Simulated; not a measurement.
# CH3InO: single points with varied inputs, part 2 of 2

Gaussian basis; the settings change from run to run. Earlier steps stand in the parts before.

### 7 HSE06/ANO-RCC-VTZP

Options: a grid of angular degree 11.

in.yaml

```yaml
crystal:
  periodic: [false, false, false]
  atoms:
    - {symbol: O, position_ang: [-1.097135, -1.592568, 0.489660]}
    - {symbol: C, position_ang: [-0.088079, -1.197468, -0.037351]}
    - {symbol: In, position_ang: [0.190752, 0.999428, -0.038729]}
    - {symbol: H, position_ang: [0.618281, -1.944198, -0.477165]}
    - {symbol: H, position_ang: [-0.513566, 1.926303, -1.310262]}
    - {symbol: H, position_ang: [0.931848, 1.744503, 1.327849]}
basis:
  gaussian: {orbitals: ANO-RCC-VTZP, final_grid: {core_spheres: 5, valence_spheres: 4, degree: 11}}
hamiltonian: {xc: {name: HSE06}}
output: {forces: true}
```

The run is started by

```console
$ dft run in.yaml --threads 2 --pin off --events-out ev --progress --plain --max-ram 4352MiB
```

The program printed:

```text
Functional definition: HSE06
  name "HSE06"
  cite "Heyd, Scuseria & Ernzerhof, J. Chem. Phys. 118, 8207 (2003) doi:10.1063/1.1564060"
  cite "Krukau, Vydrov, Izmaylov & Scuseria, J. Chem. Phys. 125, 224106 (2006) doi:10.1063/1.2404663"
  cite "Heyd & Scuseria, J. Chem. Phys. 120, 7274 (2004) doi:10.1063/1.1668634"
  cite "Ernzerhof & Perdew, J. Chem. Phys. 109, 3313 (1998) doi:10.1063/1.476928"
  cite "Perdew, Burke & Ernzerhof, Phys. Rev. Lett. 77, 3865 (1996) doi:10.1103/PhysRevLett.77.3865"
  parent pbe
  parameter a = 0.25
  parameter omega = 0.11/bohr
  # The whole range is PBE's own exchange, as in plane waves. The composition of these papers is wPBEh.
  exchange = pbe_x - a*pbe_x_sr(omega) + a*exact_x_sr(omega)
  correlation = pbe_c
1375 factors; their error is unknown
85 factors; integrals over basis functions are off by at most 1.5e-6 eV
mean field evaluation 1: about -163145.5920 eV, gradient 4.6e1 eV
mean field evaluation 2: about -163101.2154 eV, gradient 1.3e2 eV
mean field evaluation 4: about -163149.6470 eV, gradient 1.1e1 eV
mean field evaluation 8: about -163149.8942 eV, gradient 7.0e-1 eV
mean field evaluation 16: about -163150.0067 eV, gradient 6.4e-4 eV
mean field -163150.00671501 eV, -5995.6521597301 hartree, gradient 3.8e-5 eV, S^2 0.000000; 0 other end points of the search recorded, 0 dependent functions left out
the calculation of the forces begins
reference -163150.00679335 eV, -5995.6521626093 hartree; 33, 33 occupied and 137, 137 virtual orbitals, 1375 factors
Total energy: -163150.00679335 eV, -5995.6521626093 hartree
Relativity: scalar
Atom 0 at    -1.097135    -1.592568     0.489660 Å, force     0.029363    -0.145787    -0.024884 eV/Å
Atom 1 at    -0.088079    -1.197468    -0.037351 Å, force    -0.002065     0.127578     0.005790 eV/Å
Atom 2 at     0.190752     0.999428    -0.038729 Å, force     0.082979     0.084708    -0.038567 eV/Å
Atom 3 at     0.618281    -1.944198    -0.477165 Å, force    -0.082225    -0.013473     0.045126 eV/Å
Atom 4 at    -0.513566     1.926303    -1.310262 Å, force    -0.009806    -0.028128     0.013780 eV/Å
Atom 5 at     0.931848     1.744503     1.327849 Å, force    -0.018246    -0.024898    -0.001245 eV/Å
Dipole moment:     0.394097     0.169422    -0.204743 e Å
```

It took 9.5 s on 2 threads of Arm Neoverse V1, shared host; peak memory 0.54 GiB.

Largest force 0.151 eV/Å, dipole 2.28 D.

### 8 PBE0-DH/def2-SVP

Options: atoms shaken by 0.03 Å, a grid of angular degree 47, high accuracy, the search for lower states set to light.

in.yaml

```yaml
crystal:
  periodic: [false, false, false]
  atoms:
    - {symbol: O, position_ang: [-1.150871, -1.563771, 0.501170]}
    - {symbol: C, position_ang: [-0.043927, -1.197149, -0.009340]}
    - {symbol: In, position_ang: [0.194515, 1.014773, -0.082339]}
    - {symbol: H, position_ang: [0.608588, -1.909799, -0.462987]}
    - {symbol: H, position_ang: [-0.485882, 1.916404, -1.260432]}
    - {symbol: H, position_ang: [0.977433, 1.757299, 1.304497]}
basis:
  gaussian: {orbitals: def2-SVP, final_grid: {core_spheres: 20, valence_spheres: 16, degree: 47}}
hamiltonian: {xc: {name: PBE0-DH}}
accuracy: high
scf: {lower_state_search: light}
output: {forces: true}
```

Same command.

The program printed:

```text
Functional definition: PBE0-DH
  name "PBE0-DH"
  cite "Brémond & Adamo, J. Chem. Phys. 135, 024106 (2011) doi:10.1063/1.3604569"
  cite "Perdew, Burke & Ernzerhof, Phys. Rev. Lett. 77, 3865 (1996) doi:10.1103/PhysRevLett.77.3865"
  parameter a = 1/2
  parameter c = 1/8
  exchange = (1 - a)*pbe_x + a*exact_x
  correlation = (1 - c)*pbe_c + c*(mp2_os + mp2_ss)
1641 factors; integrals over basis functions are off by at most 5.0e-9 eV
mean field evaluation 1: about -8290.8233 eV, gradient 3.4e1 eV
mean field evaluation 2: about -8291.0262 eV, gradient 3.4e1 eV
mean field evaluation 4: about -8293.4557 eV, gradient 5.2e0 eV
mean field evaluation 8: about -8293.5315 eV, gradient 2.9e-1 eV
mean field evaluation 16: about -8293.5321 eV, gradient 2.7e-4 eV
mean field -8293.53205576 eV, -304.7816814911 hartree, gradient 1.0e-8 eV, S^2 0.000000; 0 other end points of the search recorded, 0 dependent functions left out
6 core orbitals not correlated: weight in the atoms' cores, before any rotation towards them, 1.000 or more for the frozen orbitals, at most 0.000 for the correlated occupied ones
reference -8293.53205776 eV, -304.7816815647 hartree; 13, 13 occupied and 50, 50 virtual orbitals, 1641 factors
second order -14.18926234 eV of doubles, -0.00000000 eV of singles
the calculation of the forces begins
Total energy: -8295.30571555 eV, -304.8468622863 hartree
Atom 0 at    -1.150871    -1.563771     0.501170 Å, force     4.114547     1.140361    -1.729586 eV/Å
Atom 1 at    -0.043927    -1.197149    -0.009340 Å, force    -5.010734     0.501368     1.968568 eV/Å
Atom 2 at     0.194515     1.014773    -0.082339 Å, force     0.701361    -0.762889     1.431024 eV/Å
Atom 3 at     0.608588    -1.909799    -0.462987 Å, force     0.900258    -1.361893    -0.422001 eV/Å
Atom 4 at    -0.485882     1.916404    -1.260432 Å, force    -0.558342     0.637038    -0.984381 eV/Å
Atom 5 at     0.977433     1.757299     1.304497 Å, force    -0.147089    -0.153985    -0.263624 eV/Å
Dipole moment:     0.409565     0.192368    -0.297577 e Å
```

It took 8.5 s on 2 threads of Arm Neoverse V1, shared host.

Largest force 5.407 eV/Å, dipole 2.60 D.

### 9 rPW86-PBE/def2-TZVPD

Set apart from the defaults: D4 dispersion.

in.yaml

```yaml
crystal:
  periodic: [false, false, false]
  atoms:
    - {symbol: O, position_ang: [-1.097135, -1.592568, 0.489660]}
    - {symbol: C, position_ang: [-0.088079, -1.197468, -0.037351]}
    - {symbol: In, position_ang: [0.190752, 0.999428, -0.038729]}
    - {symbol: H, position_ang: [0.618281, -1.944198, -0.477165]}
    - {symbol: H, position_ang: [-0.513566, 1.926303, -1.310262]}
    - {symbol: H, position_ang: [0.931848, 1.744503, 1.327849]}
basis:
  gaussian: {orbitals: def2-TZVPD}
hamiltonian: {xc: {name: rPW86-PBE}, dispersion: d4}
output: {forces: true}
```

Launched as before.

The program printed:

```text
Functional definition: rPW86-PBE
  name "rPW86-PBE"
  cite "Murray, Lee & Langreth, J. Chem. Theory Comput. 5, 2754 (2009) doi:10.1021/ct900365q"
  cite "Perdew, Burke & Ernzerhof, Phys. Rev. Lett. 77, 3865 (1996) doi:10.1103/PhysRevLett.77.3865"
  parent pbe
  exchange = rpw86_x
  correlation = pbe_c
942 factors; their error is unknown
mean field evaluation 1: about -8311.0525 eV, gradient 5.9e1 eV
mean field evaluation 2: about -8231.4042 eV, gradient 1.7e2 eV
mean field evaluation 4: about -8317.3633 eV, gradient 2.2e1 eV
mean field evaluation 8: about -8318.2977 eV, gradient 1.4e-1 eV
mean field evaluation 16: about -8318.2813 eV, gradient 4.3e-3 eV
mean field -8318.28132487 eV, -305.6912003554 hartree, gradient 3.5e-5 eV, S^2 0.000000; 0 other end points of the search recorded, 0 dependent functions left out
the calculation of the forces begins
reference -8318.28147458 eV, -305.6912058571 hartree; 19, 19 occupied and 141, 141 virtual orbitals, 942 factors
Total energy: -8318.38339078 eV, -305.6949512083 hartree
Atom 0 at    -1.097135    -1.592568     0.489660 Å, force    -0.971753    -0.367070     0.508386 eV/Å
Atom 1 at    -0.088079    -1.197468    -0.037351 Å, force     0.749674     0.028420    -0.409838 eV/Å
Atom 2 at     0.190752     0.999428    -0.038729 Å, force     0.147824     0.158984    -0.070111 eV/Å
Atom 3 at     0.618281    -1.944198    -0.477165 Å, force     0.133394    -0.093773    -0.079704 eV/Å
Atom 4 at    -0.513566     1.926303    -1.310262 Å, force    -0.130162     0.149395    -0.157879 eV/Å
Atom 5 at     0.931848     1.744503     1.327849 Å, force     0.071024     0.124044     0.209146 eV/Å
Dipole moment:     0.356688     0.109754    -0.188305 e Å
```

It took 6 s on 2 threads of Arm Neoverse V1, shared host.

Largest force 1.157 eV/Å, dipole 2.01 D.

### 10 PBEsol/def2-TZVPP

Set apart from the defaults: charge +1, multiplicity 2, high accuracy.

Edit in.yaml of step 9 so:

```diff
@@ -10,4 +10,7 @@
 basis:
-  gaussian: {orbitals: def2-TZVPD}
-hamiltonian: {xc: {name: rPW86-PBE}, dispersion: d4}
+  gaussian: {orbitals: def2-TZVPP}
+total_charge: 1
+magnetization: {spin_polarized: true, initial_magnetization: 1}
+hamiltonian: {xc: {name: PBEsol}}
+accuracy: high
 output: {forces: true}
```

Launched as before.

The program printed:

```text
Functional definition: PBEsol
  name "PBEsol"
  cite "Perdew et al., Phys. Rev. Lett. 100, 136406 (2008) doi:10.1103/PhysRevLett.100.136406"
  cite "Perdew, Burke & Ernzerhof, Phys. Rev. Lett. 77, 3865 (1996) doi:10.1103/PhysRevLett.77.3865"
  parent pbesol
  exchange = pbesol_x
  correlation = pbesol_c
2794 factors; integrals over basis functions are off by at most 3.3e-9 eV
mean field evaluation 1: about -8229.2674 eV, gradient 8.8e1 eV
mean field evaluation 2: about -7568.7047 eV, gradient 2.2e2 eV
mean field evaluation 4: about -8265.4823 eV, gradient 5.3e1 eV
mean field evaluation 8: about -8276.7583 eV, gradient 5.3e-1 eV
mean field evaluation 16: about -8276.7547 eV, gradient 1.4e-3 eV
mean field evaluation 32: about -8275.2882 eV, gradient 4.6e0 eV
mean field -8276.75465751 eV, -304.1651234778 hartree, gradient 5.3e-8 eV, S^2 0.752171; 1 other end points of the search recorded, 0 dependent functions left out
the calculation of the forces begins
reference -8276.75466167 eV, -304.1651236307 hartree; 19, 18 occupied and 135, 136 virtual orbitals, 2794 factors
Total energy: -8276.75466167 eV, -304.1651236307 hartree
Atom 0 at    -1.097135    -1.592568     0.489660 Å, force     1.580319     0.875950    -0.807588 eV/Å
Atom 1 at    -0.088079    -1.197468    -0.037351 Å, force    -2.175881    -1.822060     1.069062 eV/Å
Atom 2 at     0.190752     0.999428    -0.038729 Å, force     0.110857     1.908763     0.071003 eV/Å
Atom 3 at     0.618281    -1.944198    -0.477165 Å, force     0.447210     0.089463    -0.239331 eV/Å
Atom 4 at    -0.513566     1.926303    -1.310262 Å, force    -0.045444    -0.518061    -0.163577 eV/Å
Atom 5 at     0.931848     1.744503     1.327849 Å, force     0.082940    -0.534056     0.070432 eV/Å
Dipole moment:     0.243958    -0.509644    -0.169268 e Å
```

It took 13 s on 2 threads of Arm Neoverse V1, shared host; peak memory 0.58 GiB.

Largest force 3.033 eV/Å, ⟨S²⟩ 0.752.

### 11 All runs side by side

```csv
level,charge,multiplicity,geometry,functions,energy (eV),time
wB97X-V/def2-SVPD,0,1,"shaken, point charge",99,-8294.558,8 s
revPBE0/x2c-TZVPPall,0,1,"relaxed, point charge",164,-163160.282,4.4 s
PBE0-DH/def2-TZVPP,0,1,relaxed,154,-8300.607,5.5 s
r2SCANh/x2c-TZVPPall,0,3,relaxed,164,-156515.749,8.5 s
B3LYP5/ANO-RCC-VTZP,0,1,relaxed,170,-163157.377,11 s
HSE06/ANO-RCC-VTZP,0,1,relaxed,170,-163150.007,9.5 s
PBE0-DH/def2-SVP,0,1,shaken,69,-8295.306,8.5 s
rPW86-PBE/def2-TZVPD,0,1,relaxed,160,-8318.383,6 s
PBEsol/def2-TZVPP,1,2,relaxed,154,-8276.755,13 s
```

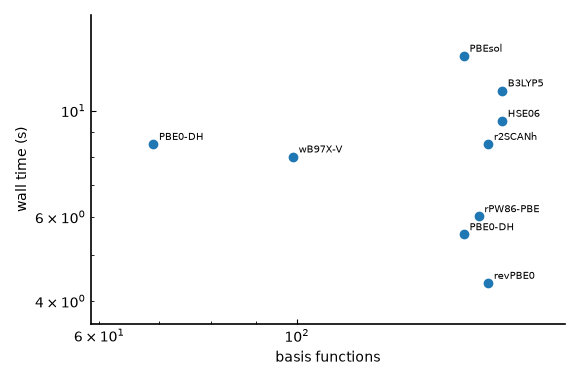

Wall time against the number of basis functions (shared host).

### 12 What came out

The summary covers parts 1 to 2.

```
                                         quantity                        value
                                             runs                            9
                                         quickest  revPBE0/x2c-TZVPPall, 4.4 s
                                          slowest      PBEsol/def2-TZVPP, 13 s
spread of total energies, same state and geometry                  154856.8 eV
                  dipole, same state and geometry               2.01 to 2.30 D
```

What this shows: Run time spans a factor of 3, from revPBE0/x2c-TZVPPall to PBEsol/def2-TZVPP. The jobs differ in tasks and options as well as level. The totals spread over 154857 eV; they can't be compared across methods or bases. Some of these runs are scalar-relativistic and others not, which shifts the totals of all-electron atoms past neon by eV; core potentials, where a basis has them, take the core out of the total altogether. At the PBE0-D4/def2-TZVP geometry and in the same state, runs without warnings or point charges leave forces up to 1.16 eV/Å (rPW86-PBE/def2-TZVPD), against 5.4 eV/Å where the atoms were moved. At that geometry and state the dipole changes by 14 % between the lowest and highest value.
